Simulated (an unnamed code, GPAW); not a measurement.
## TaCuP2 (model structure): convergence and level of theory in optics

Aim: to see which settings the spectrum of TaCuP2 (model structure) depends on. The cell was made here by substitution or stacking, whether or not such a phase is known. It was built so: All N replaced by P in the R-3m structure of TaCuN2. The cell is first relaxed with the unnamed code.

Main program and level: GPAW 26.7.0; DFT, PBE, plane-wave PAW (GPAW data sets), scalar-relativistic, RPA, optical limit.

## Step 1: Starting point

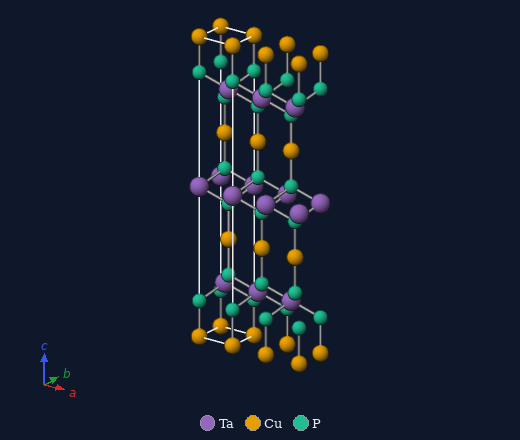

The starting structure, seen slightly off an axis (tantalum purple, copper orange, phosphorus teal). 3×1×1 cells are drawn. This picture shows the conventional cell, with its axes. Some periodic images of atoms are drawn too.

## Step 2: Relaxation

Spectra hang on bond lengths, so the cell is first brought to its minimum.

This step: DFT, PBE, plane-wave PAW, default files, scalar-relativistic, relaxation (unnamed code).

Contents of input.yaml:

```yaml
crystal:
  lattice:
    - [1.7968432415, 1.0374079292, 6.6610018]
    - [-1.7968432415, 1.0374079292, 6.6610018]
    - [0.0, -2.0748158583, 6.6610018]
  atoms:
    - { symbol: Ta, position: [0.5, 0.5, 0.5] }
    - { symbol: Cu, position: [0.0, 0.0, 0.0] }
    - { symbol: P, position: [0.881, 0.881, 0.881] }
    - { symbol: P, position: [0.119, 0.119, 0.119] }
kpoints:
  mp_grid: { grid: [7, 7, 7] }
scf:
  occupations: { method: fermi_dirac, width: 0.05 }
hamiltonian:
  xc: pbe
output:
  forces: true
  stress: true
relax:
  f_tol: 0.02
  max_steps: 50
  cell: {}
```

Run with:

```
> dft run input.yaml --threads 1 --pin off --max-ram 4096MiB --backend cpu --events-out ev --progress --plain --runs-dir out
```

Numbers of over 12 decimals in the logs are rounded to 6 here.

Output:

```text
[...]
F+E_penalty+E_count = -18069.74407423 eV   max|allowed force component| = 1.085e-5 eV/Å   (the final SCF, on the basis selected at the relaxed cell)
  cell:  # Å, volume = 70.1330 Å³
    - [1.607793, 0.928260, 7.831981]
    - [-1.607793, 0.928260, 7.831981]
    - [0, -1.856520, 7.831981]
  atoms:
    - { symbol: Ta, position: [0.5, 0.5, 0.5] }
    - { symbol: Cu, position: [0, 0, 0] }
    - { symbol: P, position: [0.905828, 0.905828, 0.905828] }
    - { symbol: P, position: [0.094172, 0.094172, 0.094172] }
[key lines of the parts left out:]
SCF converged after 9 iterations
Free energy (F): -18069.744074 eV
Fermi energy:    11.402378 eV
P = ⅓ Tr σ = -0.0015 GPa (-0.015 kbar)
```

Wall time 66 s (1 thread of Arm Neoverse V1, shared host); peak memory 0.4 GiB.

Step by step:

```
step  energy less that of the first step (eV)  largest force component (eV/Å)  pressure (GPa)  volume (Å³)
   1                                   0.0000                          7.3471           30.61        74.50
   2                                  -2.7931                          3.3359            8.21        80.70
   3                                  -3.6450                          0.0569            0.10        80.79
   4                                  -3.7179                          0.0036           -1.81        81.23
   5                                  -3.9490                          0.5046           -4.46        77.75
   6                                  -4.1160                          0.3234           -3.03        72.21
   7                                  -4.1337                          0.1915            0.78        70.21
   8                                  -4.1349                          0.0995            0.14        69.57
   9                                  -4.1371                          0.0045            0.05        70.12
  10                                  -4.1371                          0.0007            0.00        70.12
 11*                                  -4.1545                          0.0015            0.36        70.12
  12                                  -4.1552                          0.0040            0.02        70.14
  13                                  -4.1552                          0.0000            0.00        70.13
 14*                                  -4.1553                          0.0000            0.00        70.13
```

Relaxation steps marked * repeat the geometry before them on a plane-wave basis chosen anew for their cell, so energy and pressure can jump there.

Forces are held to the 12 operations that the run works with; a distortion that breaks them can't arise in this run.

| cell as run | before | after | change |
| --- | --- | --- | --- |
| a (Å) | 6.977 | 8.049 | +15.4 % |
| b (Å) | 6.977 | 8.049 | +15.4 % |
| c (Å) | 6.977 | 8.049 | +15.4 % |
| α (°) | 29.85 | 23.04 | -22.8 % |
| β (°) | 29.85 | 23.04 | -22.8 % |
| γ (°) | 29.85 | 23.04 | -22.8 % |
| volume (Å³/atom) | 18.62 | 17.53 | -5.9 % |

The atoms that moved most (Å, as changes of fractional coordinates times the final cell):

```csv
atom,dx,dy,dz,length
P3,0.000,0.000,0.583,0.583
P4,0.000,0.000,-0.583,0.583
```

Final coordinates:

```cif
data_structure
_symmetry_space_group_name_H-M 'P 1'
_symmetry_Int_Tables_number 1
_cell_length_a 8.0490
_cell_length_b 8.0490
_cell_length_c 8.0490
_cell_angle_alpha 23.045
_cell_angle_beta 23.045
_cell_angle_gamma 23.045
_cell_volume 70.13
loop_
_atom_site_label
_atom_site_type_symbol
_atom_site_fract_x
_atom_site_fract_y
_atom_site_fract_z
_atom_site_occupancy
Ta1 Ta 0.50000 0.50000 0.50000 1
Cu2 Cu 0.00000 0.00000 0.00000 1
P3 P 0.90583 0.90583 0.90583 1
P4 P 0.09417 0.09417 0.09417 1
```

The relaxation ends with a largest force component of 1.1e-5 eV/Å and a pressure of 0.00 GPa.

## Step 3: Ground state

First the ground state: is it a metal or has it a gap?

This step: DFT, PBE, plane-wave PAW (GPAW data sets), scalar-relativistic, ground state (GPAW 26.7.0).

Contents of gs.py:

```python
from ase import Atoms
from ase.dft.bandgap import bandgap
from gpaw import GPAW, PW, FermiDirac

atoms = Atoms(['Ta', 'Cu', 'P', 'P'],
              cell=[[1.607793327098, 0.928259910201, 7.831980853900],
                    [-1.607793327098, 0.928259910201, 7.831980853900],
                    [0.000000000000, -1.856519820402, 7.831980853900]],
              scaled_positions=[[0.500000000000, 0.500000000000, 0.500000000000],
                                [0.000000000000, 0.000000000000, 0.000000000000],
                                [0.905827552900, 0.905827552900, 0.905827552900],
                                [0.094172447100, 0.094172447100, 0.094172447100]],
              pbc=[True, True, True])
atoms.calc = GPAW(mode=PW(500), xc='PBE', kpts={'size': (8, 8, 8), 'gamma': True},
                  occupations=FermiDirac(0.05), maxiter=150, txt='gs.txt')
print('energy (eV)', atoms.get_potential_energy())
print('Fermi level (eV)', atoms.calc.get_fermi_level())
print('valence electrons', atoms.calc.get_number_of_electrons())
print('gap (eV)', bandgap(atoms.calc, output=None)[0])
print('direct gap (eV)', bandgap(atoms.calc, direct=True, output=None)[0])
atoms.calc.write('gs.gpw')
```

Run with:

```
> OMP_NUM_THREADS=1 python gs.py
```

Output:

```text
__  _  _
 | _ |_)|_||  |
 |__||  | ||/\| - 26.7.0

Versions:
  Python: 3.12.14
  ASE:    3.29.0
  Numpy:  2.5.5
  Scipy:  1.18.1
  Libxc:  7.0.0

Input parameters:
  mode=PW(ecut=500.0),
  kpts=MonkhorstPack(size=(8, 8, 8), gamma=True),
  maxiter=150,
  occupations=Occupations(name='fermi-dirac', width=0.05, fixmagmom=False),
  xc=XC(name='PBE')

Diagonalizing LCAO Hamiltonian
Converting LCAO to pw mode

       P

[...]
| band index |      eig [eV] | occ [0-2] |
|          0 |       -59.990 |     2.000 |
|        ... |               |           |
|          8 |         5.008 |     2.000 |
|          9 |         5.008 |     2.000 |
[...]
|         23 |        13.989 |     0.000 |
|         24 |        16.828 |     0.000 |

No gap
No difference between direct/indirect transitions

--- standard output ---
energy (eV) -25.158726
Fermi level (eV) 7.617752
valence electrons 34.0
gap (eV) 0.0
direct gap (eV) 0.0
[key lines of the parts left out:]
Converged in 13 steps
Free energy:     -25.164521
dipole moment: (0.000000, -0.000000, -50.990864)  # |e|*Ang
```

Numbers from this step:

* energy: -25.16 eV
* Fermi energy: 7.618 eV
* electrons: 34

There are states at the Fermi level within the smearing, so the occupations stay smeared and the carriers get a Drude term.

## Step 4: Bands for the response

The response needs many more empty bands than the density does.

This step: DFT, PBE, plane-wave PAW (GPAW data sets), scalar-relativistic, bands at fixed density (GPAW 26.7.0).

Contents of nscf.py:

```python
from ase.dft.bandgap import bandgap
from gpaw import GPAW, FermiDirac

calc = GPAW('gs.gpw').fixed_density(kpts={'size': (11, 11, 11), 'gamma': True}, nbands=58, convergence={'bands': 52},
                                    occupations=FermiDirac(0.05), txt='nscf.txt')
print('gap (eV)', bandgap(calc, output=None)[0])
print('direct gap (eV)', bandgap(calc, direct=True, output=None)[0])
print('top band over the Fermi level (eV)', min(calc.get_eigenvalues(kpt=k)[51] for k in range(len(calc.get_ibz_k_points()))) - calc.get_fermi_level())
calc.write('full.gpw', mode='all')
```

Run with:

```
> OMP_NUM_THREADS=1 python nscf.py
```

Output:

```text
Diagonalizing LCAO Hamiltonian
Converting LCAO to pw mode
convergence criteria:
- Maximum integral of absolute [eigenst]ate change: 4e-08 eV^2 / valence electron
maximum number of iterations: 150

SCF iterations
|iter     |      energy | eigst |  dens |
|iter:   1||             | +3.34 |       |
|iter:   2||             | +2.14 |       |
|iter:   3||             | +1.06 |       |
[...]
|iter:  11||             | -6.55 |       |
|iter:  12||             | -7.27 |       |
|iter:  13||             | -7.77c|       |
SCF steps: 13
  __  _  _
 | _ |_)|_||  |
 |__||  | ||/\| - 26.7.0

Versions:
  Python: 3.12.14
  ASE:    3.29.0
  Numpy:  2.5.5
  Scipy:  1.18.1
  Libxc:  7.0.0

Input parameters:
  mode=PW(ecut=500.0),
  convergence={'bands': 52},
  gpts=array([42, 42, 42]),
  kpts=MonkhorstPack(size=(11, 11, 11), gamma=True),
  maxiter=150,
  nbands=58,
  occupations=Occupations(name='fermi-dirac', width=0.05, fixmagmom=False),
  parallel={},
  xc=XC(name='PBE')

--- standard output ---
gap (eV) 0.0
direct gap (eV) 0.0
top band over the Fermi level (eV) 27.062620
```

## Step 5: Dielectric function, RPA

Transitions between filled and empty bands, summed over the zone, give the optical response, so mesh, band count and broadening shape it.

The induced potential is part of this response.

This step: DFT, PBE, plane-wave PAW (GPAW data sets), scalar-relativistic, RPA, optical limit (GPAW 26.7.0).

Contents of df.py:

```python
from gpaw.response.df import DielectricFunction

df = DielectricFunction('full.gpw', frequencies={'type': 'nonlinear', 'domega0': 0.03, 'omega2': 8},
                        ecut=60,
                        eta=0.1,
                        nbands=52,
                        rate=0.1,
                        txt='df.txt')
for direction in ['x', 'z']:
    df.get_dielectric_function(xc='RPA', direction=direction, filename=f'df_{direction}.csv')
```

Run with:

```
> OMP_NUM_THREADS=1 python df.py
```

Output:

```text
Using integrator: PointIntegrator
NonLinearFrequencyDescriptor(from 0.000 to 97.120 eV, 538 points)
Nonperiodic BCs:  [False False False]
Using integrator: PointIntegrator
NonLinearFrequencyDescriptor(from 0.000 to 97.120 eV, 538 points)
Nonperiodic BCs:  [False False False]
Using integrator: PointIntegrator

Calculating chi0 body with:
    Ground state adapter containing:
    Number of spins: 1
    Number of kpoints: 1331
    Number of irreducible kpoints: 146
    Number of completely occupied states: 15
    Number of partially occupied states: 18

[...]
Integral kind: spectral function wings

Calculating drude chi0 with:
    Number of frequency points:538
    Plasma frequency decay rate: 0.1 eV

    Ground state adapter containing:
    Number of spins: 1
    Number of kpoints: 1331
    Number of irreducible kpoints: 146
    Number of completely occupied states: 15
    Number of partially occupied states: 18

Symmetries of q_c:
    Direct symmetries (Uq -> q): 12
    Indirect symmetries (TUq -> q): 0
In total 12 allowed symmetries.

146 groups of equivalent kpoints. 89.030804% reduction.

Integral kind: intraband
Plasma frequency:
[[3.26-0.j 0.  -0.j 0.  +0.j]
 [0.  -0.j 3.26-0.j 0.  +0.j]
 [0.  +0.j 0.  +0.j 2.44+0.j]]
```

The Im ε has structure finer than the step of the table below, so its rows give means over 2 eV, whole bins alone (the curve runs from 0.305 to 21.9 eV). Peaks (eV: height): E ∥ x 1.5: 33.2; E ∥ z 3.0: 15.3.

Sum at mesh points, not converged in k. Im ε against photon energy; means over each step:

| photon energy (eV) | E ∥ x | E ∥ z |
| --- | --- | --- |
| 2 | 20.8 | 9.88 |
| 4 | 8.83 | 11.6 |
| 6 | 6.15 | 8.31 |
| 8 | 4.26 | 5.99 |
| 10 | 2.49 | 2.47 |
| 12 | 1.59 | 1.39 |
| 14 | 1.12 | 0.892 |
| 16 | 0.731 | 0.578 |
| 18 | 0.546 | 0.538 |
| 20 | 0.358 | 0.336 |

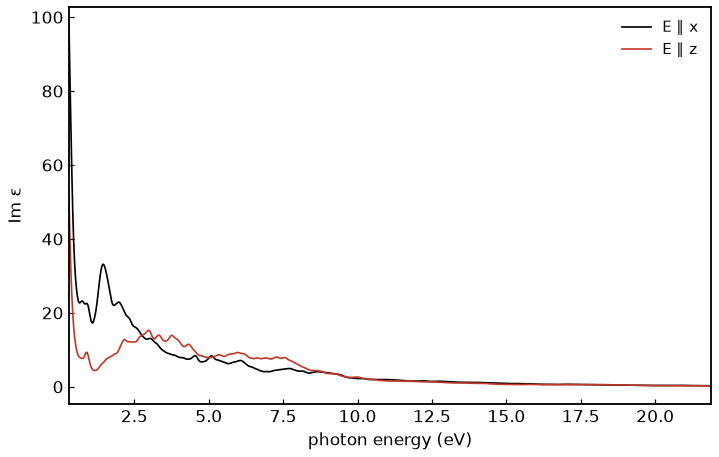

Im ε against photon energy.

## Step 6: ALDA kernel

ALDA on top of RPA lets exchange and correlation respond too.

This step: DFT, PBE, plane-wave PAW (GPAW data sets), scalar-relativistic, linear-response TDDFT with the ALDA kernel, optical limit (GPAW 26.7.0).

Edit df.py of step 5 so:

```diff
@@ -9,2 +9,2 @@
 for direction in ['x', 'z']:
-    df.get_dielectric_function(xc='RPA', direction=direction, filename=f'df_{direction}.csv')
+    df.get_dielectric_function(xc='ALDA', direction=direction, filename=f'df_{direction}.csv')
```

Run with:

```
> OMP_NUM_THREADS=1 python df.py
```

Output:

```text
Using integrator: PointIntegrator
NonLinearFrequencyDescriptor(from 0.000 to 97.120 eV, 538 points)
Nonperiodic BCs:  [False False False]
Using integrator: PointIntegrator
NonLinearFrequencyDescriptor(from 0.000 to 97.120 eV, 538 points)
Nonperiodic BCs:  [False False False]
Using integrator: PointIntegrator

Calculating chi0 body with:
    Ground state adapter containing:
    Number of spins: 1
    Number of kpoints: 1331
    Number of irreducible kpoints: 146
    Number of completely occupied states: 15
    Number of partially occupied states: 18

[...]
Integral kind: spectral function wings

Calculating drude chi0 with:
    Number of frequency points:538
    Plasma frequency decay rate: 0.1 eV

    Ground state adapter containing:
    Number of spins: 1
    Number of kpoints: 1331
    Number of irreducible kpoints: 146
    Number of completely occupied states: 15
    Number of partially occupied states: 18

Symmetries of q_c:
    Direct symmetries (Uq -> q): 12
    Indirect symmetries (TUq -> q): 0
In total 12 allowed symmetries.

146 groups of equivalent kpoints. 89.030804% reduction.

Integral kind: intraband
Plasma frequency:
[[3.26-0.j 0.  -0.j 0.  +0.j]
 [0.  -0.j 3.26-0.j 0.  +0.j]
 [0.  +0.j 0.  +0.j 2.44+0.j]]
```

The Im ε, E ∥ x has structure finer than the step of the table below, so its rows give means over 1 eV, whole bins alone (the curve runs from 0.305 to 21.9 eV). Peaks (eV: height): base run 1.5: 33.2; ALDA kernel 1.5: 34.1.

The runs together, line E ∥ x. Table of Im ε, E ∥ x by photon energy; means over each step:

| photon energy (eV) | base run | ALDA kernel |
| --- | --- | --- |
| 1 | 24.0 | 24.5 |
| 2 | 22.3 | 22.7 |
| 3 | 12.9 | 13.0 |
| 4 | 8.25 | 8.25 |
| 5 | 7.40 | 7.46 |
| 6 | 6.36 | 6.37 |
| 7 | 4.41 | 4.42 |
| 8 | 4.34 | 4.35 |
| 9 | 3.70 | 3.79 |
| 10 | 2.29 | 2.36 |
| 11 | 1.87 | 1.97 |
| 12 | 1.55 | 1.62 |
| 13 | 1.35 | 1.39 |
| 14 | 1.14 | 1.17 |
| 15 | 0.898 | 0.936 |
| 16 | 0.725 | 0.731 |
| 17 | 0.630 | 0.634 |
| 18 | 0.551 | 0.524 |
| 19 | 0.419 | 0.392 |
| 20 | 0.347 | 0.323 |
| 21 | 0.328 | 0.293 |

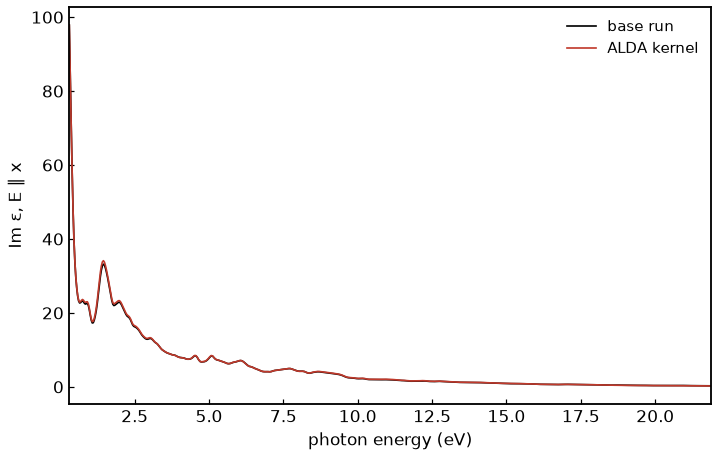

Im ε, E ∥ x, plotted against photon energy.

## Step 7: Results

What this shows: The carriers' damping of 0.1 eV is typed, not computed; it shapes the response at the lowest energies. Spin-orbit coupling is left out although heavy atoms are present. In this version of GPAW the matrix elements of the optical limit are incomplete, which can lower ε − 1 by up to a tenth where first-row anions or d states rule, and shift it by more in d metals. GPAW's carrier term has the form −ωp²/(ω + i·rate)², which damps like twice the rate and fails at low energy, so the curves leave the lowest energies out. In the base run the sum runs over mesh points 0.21 Å⁻¹ apart with no interpolation, so peaks are partly noise of the mesh, and the Drude plasma energy, a sum over the Fermi surface, isn't converged.

[Machine, clock and banner lines and Python warnings are left out of the logs.]

[Logs are printed without paths, hosts, clocks, repeated set-up lines and the standing remarks that a program may print on its own settings, such as how far it seeks lower states.]

[Hosts, paths, dates, database ids (printed as entryN), source tags and the programs' standing remarks are cut or masked in the printed files.]
